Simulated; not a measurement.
# C (Fd-3m): In_C, q = +1

One charge state (+1) of a substitutional impurity in C (Fd-3m), run in a cell of 128 host atoms with 1 C taken out and 1 In put in.

Calculated with an electronic-structure code; plane-wave PAW DFT, PBEsol; relaxation and single points of a defect supercell at fixed charge in a uniform background.

## Step 1: The starting structure

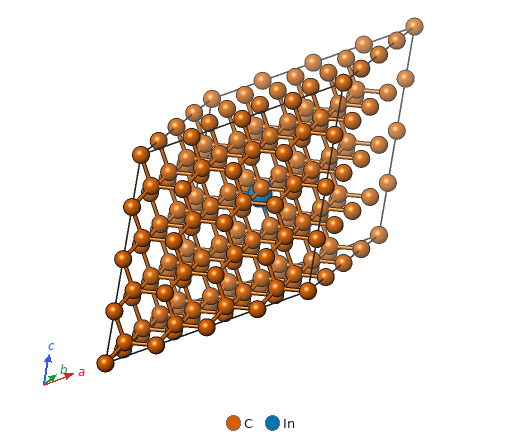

The cell as given, slightly off an axis (carbon orange, indium blue). Bonds to atoms that aren't drawn are left out. Some periodic images of atoms are drawn too.

The cell holds 128 atoms: 127 C and 1 In. Its edges and angles: a = 10.052 Å, b = 10.052 Å, c = 10.052 Å, α = 60.0°, β = 60.0°, γ = 60.0°. It derives from C (space group Fd-3m). Nearest the centre at fractional (0.500, 0.500, 0.500): In85 at 0.00 Å, C86 at 1.54 Å, C54 at 1.54 Å, C78 at 1.54 Å, C84 at 1.54 Å, C53 at 2.51 Å, C55 at 2.51 Å, C83 at 2.51 Å. The cell carries charge +1.

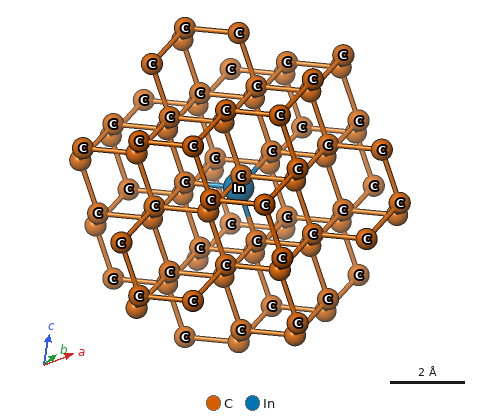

The atoms within 5 Å of the centre.

Screening for the image-charge correction: ε∞ = 5.87, ε0 = 5.87, from a response run on this crystal (DFPT, PBEsol) at that run's own cell.

The cell's shortest repeat is 10.1 Å.

Spin is on, and the cell's moment is fixed at 2 μB.

## Step 2: Relaxation, PBEsol

Random displacements of about 0.05 Å break the site symmetry at the start, so that the relaxation can reach a distorted minimum if there is one. Forces are taken at one point at (¼, ¼, ¼). The cell holds 1 electron fewer than the neutral one, with a uniform background that keeps it neutral on the whole. The moment is locked at 2 μB to get this spin state; other moments, where tried, are runs of their own.

qp1_M2.relax/input.yaml

```yaml
crystal:
  lattice:
    - [0.0, 7.10752372, 7.10752372]
    - [7.10752372, 0.0, 7.10752372]
    - [7.10752372, 7.10752372, 0.0]
  atoms:
    - { symbol: C, position: [0.0, 0.0, 0.0] }
    - { symbol: C, position: [0.0625, 0.0625, 0.0625] }
[... 19 atom lines left out ...]
    - { symbol: C, position: [0.0625, 0.5625, 0.5625] }
[... 1 atom line left out ...]
    - { symbol: C, position: [0.0625, 0.5625, 0.8125] }
[... 21 atom lines left out ...]
    - { symbol: C, position: [0.3125, 0.3125, 0.5625] }
    - { symbol: C, position: [0.25, 0.25, 0.75] }
    - { symbol: C, position: [0.3125, 0.3125, 0.8125] }
[... 3 atom lines left out ...]
    - { symbol: C, position: [0.3125, 0.5625, 0.3125] }
    - { symbol: C, position: [0.25, 0.5, 0.5] }
    - { symbol: C, position: [0.3125, 0.5625, 0.5625] }
    - { symbol: C, position: [0.25, 0.5, 0.75] }
    - { symbol: C, position: [0.3125, 0.5625, 0.8125] }
[... 2 atom lines left out ...]
    - { symbol: C, position: [0.25, 0.75, 0.25] }
    - { symbol: C, position: [0.3125, 0.8125, 0.3125] }
    - { symbol: C, position: [0.25, 0.75, 0.5] }
    - { symbol: C, position: [0.3125, 0.8125, 0.5625] }
    - { symbol: C, position: [0.25, 0.75, 0.75] }
[... 6 atom lines left out ...]
    - { symbol: C, position: [0.5625, 0.0625, 0.5625] }
[... 1 atom line left out ...]
    - { symbol: C, position: [0.5625, 0.0625, 0.8125] }
[... 3 atom lines left out ...]
    - { symbol: C, position: [0.5625, 0.3125, 0.3125] }
    - { symbol: C, position: [0.5, 0.25, 0.5] }
    - { symbol: C, position: [0.5625, 0.3125, 0.5625] }
    - { symbol: C, position: [0.5, 0.25, 0.75] }
    - { symbol: C, position: [0.5625, 0.3125, 0.8125] }
[... 1 atom line left out ...]
    - { symbol: C, position: [0.5625, 0.5625, 0.0625] }
    - { symbol: C, position: [0.5, 0.5, 0.25] }
    - { symbol: C, position: [0.5625, 0.5625, 0.3125] }
    - { symbol: In, position: [0.5, 0.5, 0.5] }
    - { symbol: C, position: [0.5625, 0.5625, 0.5625] }
    - { symbol: C, position: [0.5, 0.5, 0.75] }
    - { symbol: C, position: [0.5625, 0.5625, 0.8125] }
[... 1 atom line left out ...]
    - { symbol: C, position: [0.5625, 0.8125, 0.0625] }
    - { symbol: C, position: [0.5, 0.75, 0.25] }
    - { symbol: C, position: [0.5625, 0.8125, 0.3125] }
    - { symbol: C, position: [0.5, 0.75, 0.5] }
    - { symbol: C, position: [0.5625, 0.8125, 0.5625] }
[... 7 atom lines left out ...]
    - { symbol: C, position: [0.8125, 0.0625, 0.5625] }
[... 4 atom lines left out ...]
    - { symbol: C, position: [0.75, 0.25, 0.25] }
    - { symbol: C, position: [0.8125, 0.3125, 0.3125] }
    - { symbol: C, position: [0.75, 0.25, 0.5] }
    - { symbol: C, position: [0.8125, 0.3125, 0.5625] }
    - { symbol: C, position: [0.75, 0.25, 0.75] }
[... 2 atom lines left out ...]
    - { symbol: C, position: [0.8125, 0.5625, 0.0625] }
    - { symbol: C, position: [0.75, 0.5, 0.25] }
    - { symbol: C, position: [0.8125, 0.5625, 0.3125] }
    - { symbol: C, position: [0.75, 0.5, 0.5] }
[... 5 atom lines left out ...]
    - { symbol: C, position: [0.75, 0.75, 0.25] }
[... 4 atom lines left out ...]
    - { symbol: C, position: [0.8125, 0.8125, 0.8125] }
  host:
    repeats: [4, 4, 4]
    atoms:
      - { symbol: C, position: [0.0, 0.0, 0.0] }
      - { symbol: C, position: [0.25, 0.25, 0.25] }
total_charge: 1
basis:
  ecutwfc: 420
  xc_grid: 2
hamiltonian:
  xc: pbesol
  pseudopotentials: { kind: paw, paw: { folder: soft_1 }, xc_functional: pbe }
kpoints:
  mp_grid: { grid: [1, 1, 1], shift: [0.25, 0.25, 0.25] }
magnetization:
  spin_polarized: true
  initial_magnetization: 2
  spin_locking: { lock_magnetization: hard }
scf:
  occupations: { method: fixed }
  max_iter: 80
output:
  forces: true
  charged_corrections:
    epsilon: 5.87
    static_epsilon: 5.87
    defect_position: [0.5, 0.5, 0.5]
relax:
  f_tol: 0.02
  max_steps: 80
  random_displacement: { amplitude: 0.05, seed: 8491 }
checkpoint:
  write: "../qp1_M2.relax.run"
  compress: false
  write_wavefunctions: true
  write_every: 100000
```

Run with:

```sh
> dft run input.yaml --threads 4 --pin off --max-ram 7536MiB --backend cpu --events-out ev --progress --plain --runs-dir out
```

Numbers of over 12 decimals in the logs are rounded to 6 here.

Log:

```text
[... repeated set-up lines and file paths are left out, and long positions are rounded to six places ...]
Engine: dft, aarch64-unknown-linux-gnu
Pseudopotentials: kind: paw
Pseudopotential: C, paw, valence charge 4, recommended cutoff 420 eV (normal), soft_1/C.paw
Pseudopotential: In, paw, valence charge 13, recommended cutoff 420 eV (normal), soft_1/In.paw
Functional definition: PBEsol
  exchange = pbesol_x
  correlation = pbesol_c
Crystal: 128 atoms, lattice volume = 718.100 Å³
Basis set: ecut = 420 eV, 14163 PW (Γ), exchange–correlation on 144×144×144 points (8 copies of the dense FFT grid, shifted against one another)
Bands: 389, of which v1, the nominal top of the filled ones, is band 260 counted from 1 (259 counted from 0)
Symmetry: 1 space group operations
k-points: 1
Non-local potential: C, projectors of the file, l = 0: 2, l = 1: 2, l = 2: 1
Non-local potential: In, projectors of the file, l = 0: 2, l = 1: 2, l = 2: 2, l = 3: 1
PAW form: soft (Blöchl's): semilocal exchange-correlation on the pseudo side does not see the compensation charge
PAW frozen core: C, regenerated for the run's functional, and the local potential with it (the file was generated under x = pbe(κ = 0.804, μ = 0.219515), c = pbe(β = 0.066725))
PAW frozen core: In, regenerated for the run's functional, and the local potential with it (the file was generated under x = pbe(κ = 0.804, μ = 0.219515), c = pbe(β = 0.066725))
PAW one-centre angular grid: C, 110 points (default); XC on 64 Gauss nodes
PAW one-centre angular grid: In, 590 points (default); XC on 64 Gauss nodes
Initial density: superposition of atomic densities (chi_scale 0.1, normalization cell, long waves kept (reshape's long-wave potential 0.33 eV rms))
Starting moments: Σ|m| = 2 μB on 128 of 128 sites
Initial wavefunctions: pseudopotential atomic-orbital guess
Functional: x = pbesol(κ = 0.804, μ = 0.123457), c = pbesol(β = 0.046)
SCF iter   1: F=—  HF=-36864.206637 eV  |F-HF|=—  |Δ(HF+E_count)|=         —  Δρ=7.40e-2 (↑7.40e-2 ↓7.25e-2)  dr2=1.35e2  dr2_m=1.51e-2  M=2.000 μB ∫|m|=2.001 μB  β_m=0.30  ethr=3.10e-3  ⟨swp⟩=5.0  Hψ=2708  notcnv=0  defer=244
preconditioner: auto → Resta (q_TF=auto, 2.585 Å⁻¹)  ε∞=4.3  [insulator: Δε(μ)=0.183 eV  Ē_g=17.372 eV  n_scr=180 (ndim 8)  ℏωp=31.6 eV  f_vac=0.000  ε∞_Penn≈4.3]
spin=Collinear: Resta preconditioning applied to the charge; magnetization (m = ρ↑ − ρ↓) channel mixes plain (no charge-response kernel on spin).
SCF iter   2: F=—  HF=-36840.801208 eV  |F-HF|=—  |Δ(HF+E_count)|=    2.34e1  Δρ=5.23e-2 (↑5.23e-2 ↓5.10e-2)  dr2=5.77e1  dr2_m=9.14e-2  M=2.000 μB ∫|m|=2.007 μB  β_m=0.60  ethr=3.10e-3  ⟨swp⟩=4.5  Hψ=1656  notcnv=0  defer=251
SCF iter   3: F=—  HF=-36820.393826 eV  |F-HF|=—  |Δ(HF+E_count)|=    2.04e1  Δρ=1.17e-2 (↑1.08e-2 ↓1.17e-2)  dr2=4.47e0  dr2_m=1.75e-2  M=2.000 μB ∫|m|=2.035 μB  β_m=0.60  ethr=3.10e-3  ⟨swp⟩=3.0  Hψ=1070  notcnv=0  defer=252
SCF iter   4: F=—  HF=-36819.431129 eV  |F-HF|=—  |Δ(HF+E_count)|=   9.63e-1  Δρ=3.07e-3 (↑2.75e-3 ↓3.07e-3)  dr2=1.19e-1  dr2_m=3.53e-3  M=2.000 μB ∫|m|=2.066 μB  β_m=0.75  ethr=8.60e-4  ⟨swp⟩=3.5  Hψ=1338  notcnv=0  defer=253
SCF iter   5: F=—  HF=-36819.492274 eV  |F-HF|=—  |Δ(HF+E_count)|=   6.11e-2  Δρ=1.28e-3 (↑8.73e-4 ↓1.28e-3)  dr2=3.25e-2  dr2_m=9.59e-4  M=2.000 μB ∫|m|=2.052 μB  β_m=0.72  ethr=2.29e-5  ⟨swp⟩=4.0  Hψ=1319  notcnv=0  defer=254
SCF iter   6: F=—  HF=-36819.494114 eV  |F-HF|=—  |Δ(HF+E_count)|=   1.84e-3  Δρ=3.91e-4 (↑2.19e-4 ↓3.91e-4)  dr2=2.69e-3  dr2_m=1.26e-4  M=2.000 μB ∫|m|=2.051 μB  β_m=0.69  ethr=6.24e-6  ⟨swp⟩=4.0  Hψ=1077  notcnv=0  defer=254
SCF iter   7: F=—  HF=-36819.493384 eV  |F-HF|=—  |Δ(HF+E_count)|=   7.30e-4  Δρ=1.02e-4 (↑8.92e-5 ↓1.02e-4)  dr2=1.51e-4  dr2_m=4.06e-6  M=2.000 μB ∫|m|=2.051 μB  β_m=0.73  ethr=5.18e-7  ⟨swp⟩=3.0  Hψ=1353  notcnv=0  defer=254
SCF iter   8: F=—  HF=-36819.493456 eV  |F-HF|=—  |Δ(HF+E_count)|=   7.17e-5  Δρ=3.05e-5 (↑2.71e-5 ↓3.05e-5)  dr2=1.14e-5  dr2_m=6.04e-7  M=2.000 μB ∫|m|=2.051 μB  β_m=0.77  ethr=2.91e-8  ⟨swp⟩=3.0  Hψ=1077  notcnv=0  defer=254
SCF iter   9: F=—  HF=-36819.493463 eV  |F-HF|=—  |Δ(HF+E_count)|=   6.87e-6  Δρ=1.02e-5 (↑6.86e-6 ↓1.02e-5)  dr2=1.67e-6  dr2_m=1.05e-7  M=2.000 μB ∫|m|=2.050 μB  β_m=0.73  ethr=1.92e-9  ⟨swp⟩=5.5  Hψ=2172  notcnv=0
SCF iter  10: F=-36819.493463 eV  HF=-36819.493463 eV  |F-HF|=3.27e-9  |Δ(HF+E_count)|=   1.20e-7  Δρ=2.15e-6 (↑1.40e-6 ↓2.15e-6)  dr2=4.09e-8  dr2_m=1.09e-8  M=2.000 μB ∫|m|=2.050 μB  ethr=3.22e-10  ⟨swp⟩=4.0  Hψ=1828  notcnv=0
SCF 1 converged in 10 iterations: F = -36819.493463 eV  dr2 = 4.09e-8
  greatest PAW one-centre occupation: 0.994 electrons in one spin orbital (limit 2), on the In atom at site 84 (counted from 0), in its partial waves of l = 2
relax step   1: F+E_penalty+E_count = -36819.49346290 eV  Δ(F+E_penalty+E_count) = +0.000e0 eV  max|allowed force component| = 2.328e1 eV/Å  Δτ_max = 0.0000 Å  (10 SCF iters, dr2 threshold 1.00e-5 eV, accepted)
[... the SCF cycles and remarks between the steps are left out from here to the last step ...]
relax step   2: F+E_penalty+E_count = -36840.60933209 eV  Δ(F+E_penalty+E_count) = -2.112e1 eV  max|allowed force component| = 8.975e0 eV/Å  Δτ_max = 0.1950 Å  (7 SCF iters, dr2 threshold 1.00e-4 eV, accepted)
relax step   3: F+E_penalty+E_count = -36847.72826444 eV  Δ(F+E_penalty+E_count) = -7.119e0 eV  max|allowed force component| = 1.579e0 eV/Å  Δτ_max = 0.2000 Å  (7 SCF iters, dr2 threshold 1.00e-4 eV, accepted)
relax step   4: F+E_penalty+E_count = -36847.85178895 eV  Δ(F+E_penalty+E_count) = -1.235e-1 eV  max|allowed force component| = 9.299e-1 eV/Å  Δτ_max = 0.0458 Å  (5 SCF iters, dr2 threshold 1.00e-4 eV, accepted)
relax step   5: F+E_penalty+E_count = -36847.94920025 eV  Δ(F+E_penalty+E_count) = -9.741e-2 eV  max|allowed force component| = 2.196e-1 eV/Å  Δτ_max = 0.0223 Å  (5 SCF iters, dr2 threshold 5.40e-5 eV, accepted)
relax step   6: F+E_penalty+E_count = -36847.95623135 eV  Δ(F+E_penalty+E_count) = -7.031e-3 eV  max|allowed force component| = 1.126e-1 eV/Å  Δτ_max = 0.0067 Å  (5 SCF iters, dr2 threshold 3.01e-6 eV, accepted)
relax step   7: F+E_penalty+E_count = -36847.94211695 eV  Δ(F+E_penalty+E_count) = +1.411e-2 eV  max|allowed force component| = 3.793e-1 eV/Å  Δτ_max = 0.0147 Å  (7 SCF iters, dr2 threshold 7.92e-7 eV, rejected (line search))
relax step   8: F+E_penalty+E_count = -36847.95723010 eV  Δ(F+E_penalty+E_count) = -9.988e-4 eV  max|allowed force component| = 4.667e-2 eV/Å  Δτ_max = 0.0042 Å  (7 SCF iters, accepted)
SCF iter   1: F=—  HF=-36847.958160 eV  |F-HF|=—  |Δ(HF+E_count)|=         —  Δρ=1.29e-4 (↑8.17e-5 ↓1.29e-4)  dr2=2.92e-4  dr2_m=1.72e-5  M=2.000 μB ∫|m|=2.131 μB  β_m=0.30  ethr=2.89e-7  ⟨swp⟩=5.0  Hψ=1472  notcnv=0  defer=254
SCF iter   2: F=—  HF=-36847.958112 eV  |F-HF|=—  |Δ(HF+E_count)|=   4.72e-5  Δρ=7.50e-5 (↑5.65e-5 ↓7.50e-5)  dr2=8.28e-5  dr2_m=6.17e-6  M=2.000 μB ∫|m|=2.131 μB  β_m=0.48  ethr=5.62e-8  ⟨swp⟩=2.0  Hψ=816  notcnv=0  defer=252
SCF iter   3: F=—  HF=-36847.957401 eV  |F-HF|=—  |Δ(HF+E_count)|=   7.11e-4  Δρ=2.01e-5 (↑1.76e-5 ↓2.01e-5)  dr2=4.54e-6  dr2_m=5.58e-7  M=2.000 μB ∫|m|=2.131 μB  β_m=0.60  ethr=1.59e-8  ⟨swp⟩=2.0  Hψ=989  notcnv=0  defer=250
SCF iter   4: F=—  HF=-36847.957400 eV  |F-HF|=—  |Δ(HF+E_count)|=   8.25e-7  Δρ=3.26e-6 (↑3.26e-6 ↓3.00e-6)  dr2=1.17e-7  dr2_m=2.28e-8  M=2.000 μB ∫|m|=2.131 μB  β_m=0.73  ethr=8.72e-10  ⟨swp⟩=3.0  Hψ=1052  notcnv=0  defer=250
iter 5 did not close the SCF: its close was put off for a magnetic moment that had not settled (scf_convergence_deferred on its scf_iter line)
SCF iter   5: F=-36847.957400 eV  HF=-36847.957400 eV  |F-HF|=3.93e-9  |Δ(HF+E_count)|=   1.03e-8  Δρ=1.06e-6 (↑6.34e-7 ↓1.06e-6)  dr2=1.08e-8  dr2_m=2.54e-9  M=2.000 μB ∫|m|=2.131 μB  β_m=0.81  ethr=1.92e-11  ⟨swp⟩=4.0  Hψ=1884  notcnv=0
SCF iter   6: F=-36847.957400 eV  HF=-36847.957400 eV  |F-HF|=4.44e-10  |Δ(HF+E_count)|=  9.39e-10  Δρ=2.38e-7 (↑1.73e-7 ↓2.38e-7)  dr2=8.38e-10  dr2_m=1.56e-10  M=2.000 μB ∫|m|=2.131 μB  ethr=2.07e-12  ⟨swp⟩=1.0  Hψ=1823  notcnv=0
SCF 9 converged in 6 iterations: F = -36847.957400 eV  dr2 = 8.38e-10
relax step   9: F+E_penalty+E_count = -36847.95740036 eV  Δ(F+E_penalty+E_count) = -1.703e-4 eV  max|allowed force component| = 9.423e-3 eV/Å  Δτ_max = 0.0018 Å  (6 SCF iters, accepted)
NSCF: frozen V_eff on 1 k-points
the band table was solved once a step of the walk had ended and its energy, with any forces and stress, was formed, with the checks that follow a solve (3761 applications of the Hamiltonian). They found nothing against the state; [...]
SCF converged after 6 iterations
Stability checked in part: among states of this total moment the steps that led to this state did not find it unstable. No probe was made; neither looks for a lower state of another moment (fixed_total_moment; see scf.lower_state_search)
Magnetization: 2.0000 μB (261.0000 up, 259.0000 down)
Absolute magnetization: 2.1366 μB (∫|ρ↑−ρ↓|, with the PAW one-centre terms)
Spin contamination: 0.0035 ħ² per cell (⟨S²⟩ above its minimum at these occupations)
Per-site moments (μB) at R_I (Å): [(7.54776041257074e-5, 0.634021), (0.0017162, 0.633811), (-5.675504223222734e-5, 0.633392), [... 125 left out ...]
Free energy (F): -36847.957400 eV
Harris-Foulkes:  -36847.957400 eV  (|F-HF|=4.44e-10)
Internal energy: -36847.957400 eV  (E = F + TS)
E sigma→0 (E₀):  -36847.957400 eV
Fermi energy:    14.381777 (↑ 14.294616, ↓ 14.381777) eV
--- Per-component energies (eV) ---
  E_band       = 2429.202574
  E_kinetic    = 11701.566169
  E_local      = -7724.439351  (includes V_loc(G=0)·N_el)
  E_nonlocal   = 3251.320207
  E_hartree    = 2020.720486
  E_xc         = -6176.106999
  E_vxc        = -7565.925780  (∫ρ·V_xc dr)
  E_paw        = -16344.531906  (= ΣΔE_a)
  E_vpaw       = -1274.762346  (= ΣTr[D̂ρ^β])
  E_aug_tail   = 0.002726  (compensation charges beyond the density's cutoff)
  E_ewald      = -23579.404398
  E_core_change = 2.915665  (= ΣΔE_core)
  E_smearing   = -0.000000  (= −TS)
  E_closure    = 0.000000  (closes the sum)
  E_deformation_potential = 22.217093  (in the stress; not in F)
  Σ components = -36847.957400   (vs F -36847.957400, Δ=0.00e0)
--- Forces (eV/Å), atoms counted from 1 ---
  atom   1  C      0.00047540    -0.00074436    -0.00023727
  atom   2  C     -0.00027466     0.00054839     0.00135834
  [... 50 atoms left out ...]
  atom  53  C      0.00353855    -0.00241753    -0.00091971
  atom  54  C     -0.00230251     0.00242998     0.00195300
  atom  55  C     -0.00022187    -0.00719530    -0.00264531
  [... 5 atoms left out ...]
  atom  61  C     -0.00245736    -0.00212297    -0.00235959
  [... 16 atoms left out ...]
  atom  78  C     -0.00345884    -0.00631889    -0.00688707
  atom  79  C     -0.00078342     0.00123951    -0.00107135
  [... 4 atoms left out ...]
  atom  84  C      0.00819177     0.00110011     0.00519321
  atom  85  In    -0.00378586     0.00848706    -0.00892543
  atom  86  C     -0.00433865    -0.00586187     0.00942254
  atom  87  C     -0.00018786     0.00207058    -0.00427198
  [... 41 atoms left out ...]
  max |Σ_I F_I| component: 1.31e-5 eV/Å
--- Charged-cell corrections in eV (Makov–Payne, q = +1.000 e, ε = 5.870) ---
  F (periodic)     = -36847.957400  (uncorrected; the corrections below are reported, never added to it)
  E_corr1          = +0.395605  (monopole, q²α_M/2εL)
  F Makov-Payne    = -36847.561795  (F + E_corr1; no measured alignment; for a localised charge, not one spread in a band: unchecked)
  no potential alignment in this run, which stands beside a crystal: run the host's input off dft write-host-input, and read the two finished runs by dft place-levels (neither reads a slab, a wire or a sheet, whose cell leaves a vacuum)
--- Band table (eV) ---
  k-point 0 ↑: bands = ["-7.8009", "-6.9263", "-6.4480", "-6.4477", [... 381 left out ...] "24.7182", "24.7184", "24.7879", "24.7977"]
  k-point 0 ↓: bands = ["-7.7736", "-6.9037", "-6.4024", "-6.4021", [... 381 left out ...] "24.7443", "24.7445", "24.8082", "24.8155"]
--- Relaxed structure (9 steps of the walk, 8 accepted, 0 SCFs on fresh bases) ---
  F+E_penalty+E_count = -36847.95740036 eV   max|allowed force component| = 9.423e-3 eV/Å
  atoms:
    - { symbol: C, position: [-0.000669, 0.000415, -0.000159] }
    - { symbol: C, position: [0.061828, 0.062918, 0.062342] }
    [... 50 atoms left out ...]
    - { symbol: C, position: [0.241775, 0.501357, 0.500776] }
    - { symbol: C, position: [0.266646, 0.576918, 0.576343] }
    - { symbol: C, position: [0.243498, 0.501133, 0.754325] }
    [... 5 atoms left out ...]
    - { symbol: C, position: [0.243462, 0.754913, 0.500570] }
    [... 16 atoms left out ...]
    - { symbol: C, position: [0.575825, 0.267841, 0.576316] }
    - { symbol: C, position: [0.500058, 0.244589, 0.754308] }
    [... 4 atoms left out ...]
    - { symbol: C, position: [0.575830, 0.576879, 0.267136] }
    - { symbol: In, position: [0.500218, 0.501462, 0.500662] }
    - { symbol: C, position: [0.576371, 0.577431, 0.576966] }
    - { symbol: C, position: [0.501650, 0.502735, 0.755443] }
    [... 41 atoms left out ...]
```

The job ended after 4.8 min (4 threads of Arm Neoverse V1, shared host; peak memory 3.4 GiB).

(Continued in part 2 of 2.)

[Logs are printed without paths, hosts, clocks, repeated set-up lines and the standing remarks that a program may print on its own settings, such as how far it seeks lower states.]

[Hosts, paths, dates, database ids (printed as entryN), source tags and the programs' standing remarks are cut or masked in the printed files.]

[A defect's name tells the site on which it was built; relaxed atoms can leave that site.]

[For some hosts the program warned that the k-mesh of the response run may be too coarse for force constants and the static dielectric constant; such warnings are not shown here.]
